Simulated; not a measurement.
# GeS: density of states, PBE and r²SCAN

GeS in the orthorhombic space group Pnma, with a = 10.481 Å, b = 3.646 Å and c = 4.299 Å. The same cell was run with PBE and r²SCAN. Each set counts from its own valence-band top. Curves are smoothed (Gaussian, σ = 0.1 eV).

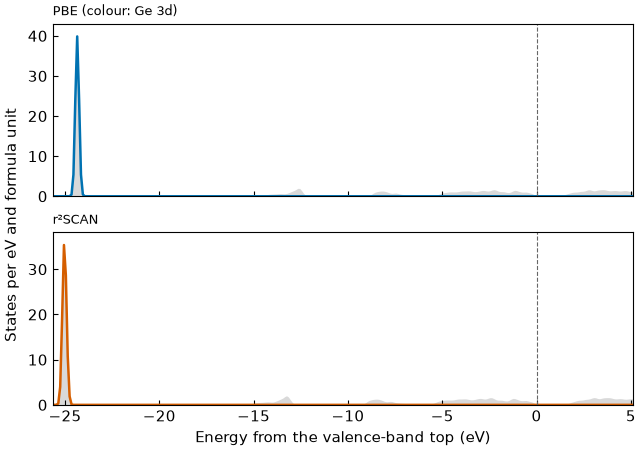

Means are taken over the group of filled bands that holds most of a shell.

| level | gap (eV) | mean energy of filled Ge 3d (eV) | mean energy of filled S 3p (eV) |
| --- | --- | --- | --- |
| PBE | 1.13 | −24.35 | −3.38 |
| r²SCAN | 1.31 | −25.02 | −3.58 |

The gap is 0.19 eV wider with r²SCAN. Counted from the valence-band top, the filled Ge 3d states lie at −24.35 eV on average with PBE and at −25.02 eV with r²SCAN.

Values given without a source come from calculations.

What the underlying runs cost (SCF, bands and DOS, GeS, 8 atoms, k-mesh 4×6×6, dense mesh 4×12×10), all on 2 threads of Arm Neoverse V2, shared host:

| level | cutoff | wall time |
| --- | --- | --- |
| PBE | 420 eV | 54 s |
| r2SCAN | 500 eV | 98 s |
